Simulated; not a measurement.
# Electron bands of ZrSe₂

ZrSe₂ (space group P3̄m1, No. 164); a = 3.766 Å and c = 6.192 Å. The plot shows bands computed with PBEsol and spin–orbit coupling (a plane-wave cutoff of 420 eV and 12 × 12 × 6 k-points). Dots are the computed points. Zero is the top of the valence band.

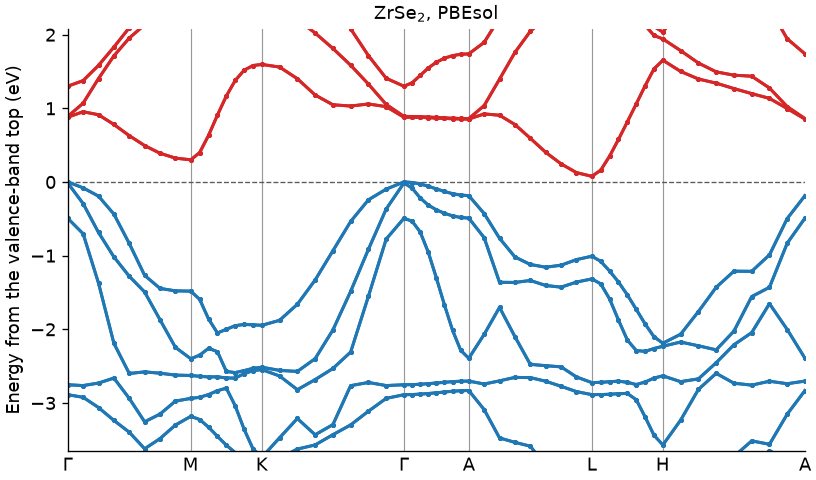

Along this path the valence-band top lies at Γ and the conduction-band bottom at L. That makes an indirect gap of 0.08 eV. Vertical transitions start at 0.88 eV, at Γ.

| point | highest filled (eV) | lowest empty (eV) | difference (eV) |
| --- | --- | --- | --- |
| Γ | 0.00 | 0.88 | 0.88 |
| M | −1.48 | 0.30 | 1.78 |
| K | −1.95 | 1.59 | 3.54 |
| A | −0.19 | 0.85 | 1.04 |
| L | −1.01 | 0.08 | 1.09 |
| H | −2.19 | 1.65 | 3.84 |

What the underlying runs cost (PBEsol, spin-orbit, ZrSe2, 3 atoms, k-mesh 12×12×6, cutoff 420 eV), all on 4 threads of Arm Neoverse V2, shared host:

| run | dense mesh | wall time |
| --- | --- | --- |
| relaxation of atoms | – | 75 s |
| SCF, dense-mesh levels and bands, from a saved state | 12×12×6 | 52 s |
